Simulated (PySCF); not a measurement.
**AlH2SeF: excited-state calculation**

The run: excited-state calculation of AlH2SeF. Method and program: TDDFT (r2SCAN)/def2-SVP, RKS (PySCF 2.14.0).

The geometry comes from this level: PBE0-D4/def2-TZVP.

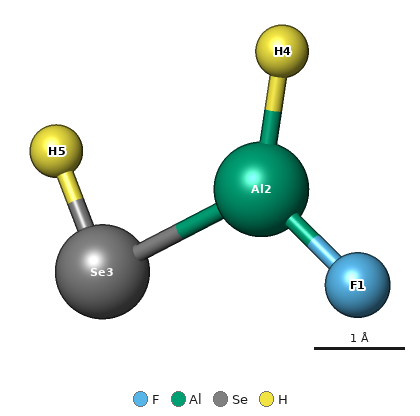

Fig. 1: The structure (ball-and-stick view, seen at a tilt; atoms are numbered from 1 in the order of the input). Sticks mark near contacts. Bond lengths as drawn: Al–F 1.65 Å, Al–H 1.57 Å, Al–Se 2.30 Å and H–Se 1.47 Å.

### Results in brief

- outcome: converged
- total energy: −2744.614010 hartree
- basis functions: 74
- HOMO: −6.70 eV
- LUMO: −1.36 eV
- dipole moment: 1.73 D
- lowest excitation: 5.71 eV
- hardware: 1 thread of Arm Neoverse V1, 24 GiB of memory available, shared host
- wall time: 7.8 min
- peak memory: 1.1 GiB

### The input (run.py)
```python
from pyscf import gto, dft, tdscf

system = gto.M(
    atom=[
    ('F', (-1.154600, -0.647600, 1.724100)),
    ('Al', (-0.330700, -0.470300, 0.309600)),
    ('Se', (0.629700, 1.591800, -0.043100)),
    ('H', (-0.243500, -1.674600, -0.694100)),
    ('H', (1.148900, 1.127100, -1.337900)),
],
    verbose=4,
    basis='def2-svp',
    spin=0,
    max_memory=1860,
)

myscf = dft.RKS(system, xc='r2scan')
myscf.grids.level = 8
myscf.conv_tol = 1e-10
myscf.kernel()
if not myscf.converged:
    myscf = myscf.newton().run(myscf.mo_coeff, myscf.mo_occ)

etot = myscf.e_tot
print('E = %.10f Eh' % etot)

td = myscf.TDDFT()
td.nstates = 3
td.kernel()
td.analyze()
roots = td.e * 27.211386
osc = td.oscillator_strength()
print('state   eV      nm      f')
for i, (w, f) in enumerate(zip(roots, osc), 1):
    print('%3d %9.4f %8.1f %9.5f' % (i, w, 1239.842 / w, f))
```

Run as:
```bash
OMP_NUM_THREADS=1 python run.py
```

### Output
```
PySCF version 2.14.0

[INPUT] num. atoms = 5
[INPUT] num. electrons = 58
[INPUT] charge = 0
[INPUT] spin (= nelec alpha-beta = 2S) = 0
[INPUT] symmetry False subgroup None
[INPUT] Mole.unit = angstrom
[INPUT] Symbol           X                Y                Z      unit          X                Y                Z       unit  Magmom
[INPUT]  1 F     -1.154600000000  -0.647600000000   1.724100000000 AA   -2.181877783423  -1.223786638268   3.258076811363 Bohr   0.0
[INPUT]  2 Al    -0.330700000000  -0.470300000000   0.309600000000 AA   -0.624932429394  -0.888738196383   0.585059208165 Bohr   0.0
[INPUT]  3 Se     0.629700000000   1.591800000000  -0.043100000000 AA    1.189960540639   3.008066045083  -0.081447195969 Bohr   0.0
[INPUT]  4 H     -0.243500000000  -1.674600000000  -0.694100000000 AA   -0.460148311332  -3.164535368197  -1.311658903061 Bohr   0.0
[INPUT]  5 H      1.148900000000   1.127100000000  -1.337900000000 AA    2.171106344513   2.129910314997  -2.528264582056 Bohr   0.0

nuclear repulsion = 214.703447056632
number of shells = 32
number of NR pGTOs = 148
number of NR cGTOs = 74
basis = def2-svp
ecp = {}

******** <class 'pyscf.dft.rks.RKS'> ********
method = RKS
initial guess = minao
damping factor = 0
level_shift factor = 0
DIIS = <class 'pyscf.scf.diis.CDIIS'>
diis_start_cycle = 1
diis_space = 8
diis_damp = 0
SCF conv_tol = 1e-10
SCF conv_tol_grad = None
SCF max_cycles = 50
direct_scf = True
direct_scf_tol = 1e-13
XC library pyscf.dft.libxc version 7.0.0
    S. Lehtola, C. Steigemann, M. J.T. Oliveira, and M. A.L. Marques.,  SoftwareX 7, 1–5 (2018)
XC functionals = r2scan
    J. W. Furness, A. D. Kaplan, J. Ning, J. P. Perdew, and J. Sun.,  J. Phys. Chem. Lett. 11, 8208-8215 (2020)
    J. W. Furness, A. D. Kaplan, J. Ning, J. P. Perdew, and J. Sun.,  J. Phys. Chem. Lett. 11, 9248-9248 (2020)
    J. W. Furness, A. D. Kaplan, J. Ning, J. P. Perdew, and J. Sun.,  J. Phys. Chem. Lett. 11, 8208-8215 (2020)
    J. W. Furness, A. D. Kaplan, J. Ning, J. P. Perdew, and J. Sun.,  J. Phys. Chem. Lett. 11, 9248-9248 (2020)
radial grids:
    Treutler-Ahlrichs [JCP 102, 346 (1995); DOI:10.1063/1.469408] (M4) radial grids

becke partition: Becke, JCP 88, 2547 (1988); DOI:10.1063/1.454033
pruning grids: <function nwchem_prune>
grids dens level: 8
symmetrized grids: False
atomic radii adjust function: <function treutler_atomic_radii_adjust>
small_rho_cutoff = 0
Set gradient conv threshold to 1e-05
Initial guess from minao.
tot grids = 427016
init E= -2743.71940553377
  HOMO = -0.292200468238817  LUMO = -0.0750288720964702  gap/eV = 5.90954
cycle= 1 E= -2744.53236387769  delta_E= -0.813  |g|= 0.656  |ddm|= 2.26
  HOMO = -0.196774485269261  LUMO = -0.0398200189554232  gap/eV = 4.27095
cycle= 2 E= -2744.23023273343  delta_E= 0.302  |g|= 1.46  |ddm|= 1.69
  HOMO = -0.231643286977763  LUMO = -0.0492752679197879  gap/eV = 4.96249
cycle= 3 E= -2744.61108891813  delta_E= -0.381  |g|= 0.09  |ddm|= 1.22
  HOMO = -0.254016877595417  LUMO = -0.0489909933218544  gap/eV = 5.57904
cycle= 4 E= -2744.61271063616  delta_E= -0.00162  |g|= 0.0644  |ddm|= 0.223
  HOMO = -0.246663953016512  LUMO = -0.0506819448735247  gap/eV = 5.33294
cycle= 5 E= -2744.61398860022  delta_E= -0.00128  |g|= 0.012  |ddm|= 0.0948
  HOMO = -0.246352505072405  LUMO = -0.0502216262323363  gap/eV = 5.33699
cycle= 6 E= -2744.61400917691  delta_E= -2.06e-05  |g|= 0.0016  |ddm|= 0.00809
  HOMO = -0.246208678150396  LUMO = -0.0500836151054944  gap/eV = 5.33683
cycle= 7 E= -2744.61400972328  delta_E= -5.46e-07  |g|= 0.000257  |ddm|= 0.00184
  HOMO = -0.246216036474245  LUMO = -0.0501066886251933  gap/eV = 5.33641
cycle= 8 E= -2744.61400974578  delta_E= -2.25e-08  |g|= 6.96e-05  |ddm|= 0.000414
  HOMO = -0.246217457780264  LUMO = -0.0501086985167061  gap/eV = 5.33639
cycle= 9 E= -2744.61400974733  delta_E= -1.56e-09  |g|= 1.61e-05  |ddm|= 9.47e-05
  HOMO = -0.246218232016071  LUMO = -0.0501071158819308  gap/eV = 5.33646
cycle= 10 E= -2744.61400974742  delta_E= -8.73e-11  |g|= 5.62e-06  |ddm|= 2.84e-05
  HOMO = -0.246218007355991  LUMO = -0.0501076063447297  gap/eV = 5.33644
```

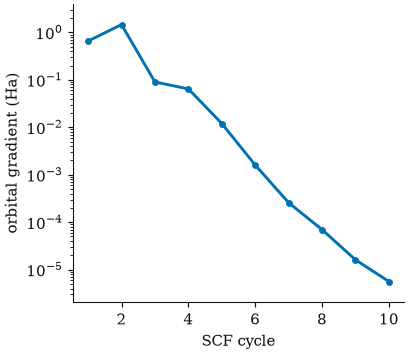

Fig. 2: Convergence of the self-consistent field: orbital gradient against the SCF cycle. The residual comes down, with one marked jump up, by a factor of about 2, at step 2.

```
Extra cycle  E= -2744.61400974742  delta_E= 9.09e-13  |g|= 7.24e-06  |ddm|= 1.68e-05
converged SCF energy = -2744.61400974742
E = -2744.6140097474 Eh

******** <class 'pyscf.tdscf.rks.CasidaTDDFT'> for <class 'pyscf.dft.rks.RKS'> ********
nstates = 3 singlet
deg_eia_thresh = 1.000e-03
wfnsym = None
conv_tol = 1e-05
eigh lindep = 1e-12
eigh level_shift = 0
eigh max_cycle = 100

Excitation energies (eV)
[5.71085782 6.21130952 6.37085569]

** Singlet excitation energies and oscillator strengths **
      28 -> 31       -0.14090
      29 -> 30       -0.68725
      28 -> 30       -0.15283
      29 -> 31        0.67934
      29 -> 32        0.11630
      28 -> 30        0.42886
      29 -> 31        0.18623
      29 -> 32       -0.52957

** Transition electric dipole moments (AU) **
state          X           Y           Z        Dip. S.      Osc.
  1         0.3458      0.6464     -0.1932      0.5748      0.0804
  2         0.5279     -0.1978      0.2828      0.3977      0.0605
  3         0.0447     -0.0173      0.0242      0.0029      0.0004

** Transition velocity dipole moments (imaginary part, AU) **
state          X           Y           Z        Dip. S.      Osc.
  1         0.0551      0.0987     -0.0338      0.0139      0.0443
  2         0.1071     -0.0401      0.0573      0.0164      0.0478
  3        -0.0023      0.0008     -0.0012      0.0000      0.0000

** Transition magnetic dipole moments (imaginary part, AU) **
state          X           Y           Z
  1        -0.0608      0.0228     -0.0329
  2        -0.1573      0.1944      0.4295
  3         0.2688     -0.3562     -0.7509
state   eV      nm      f
  1    5.7109    217.1   0.08042
  2    6.2113    199.6   0.06053
  3    6.3709    194.6   0.00045
```

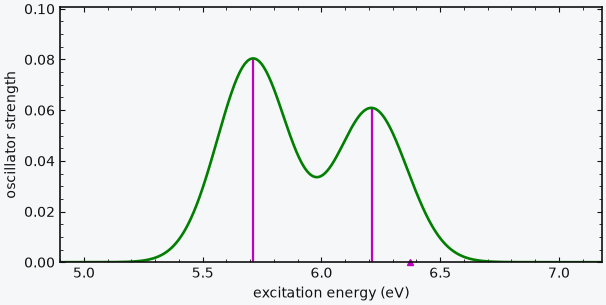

Fig. 3: Computed excitations as sticks (degenerate states added up, dark ones marked on the axis), with a Gaussian envelope of 0.35 eV full width at half maximum, scaled to the tallest. Of the 3 states the lowest lies at 5.71 eV (f = 0.080); the strongest line is at 5.71 eV, or 217 nm (f = 0.080).

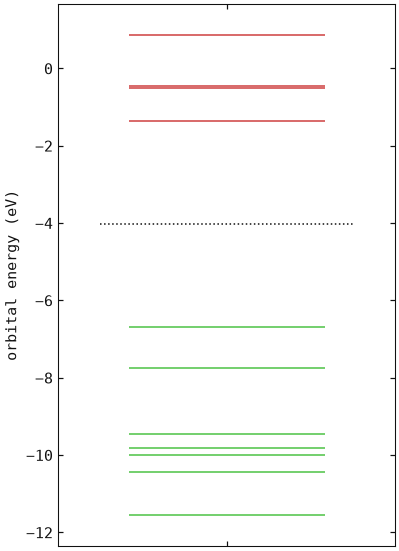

Fig. 4: Orbital energies near the frontier; the dotted line parts filled from empty levels, and levels within 0.02 eV of each other stand side by side. Highest filled −6.70 eV, lowest empty −1.36 eV, 5.34 eV apart.
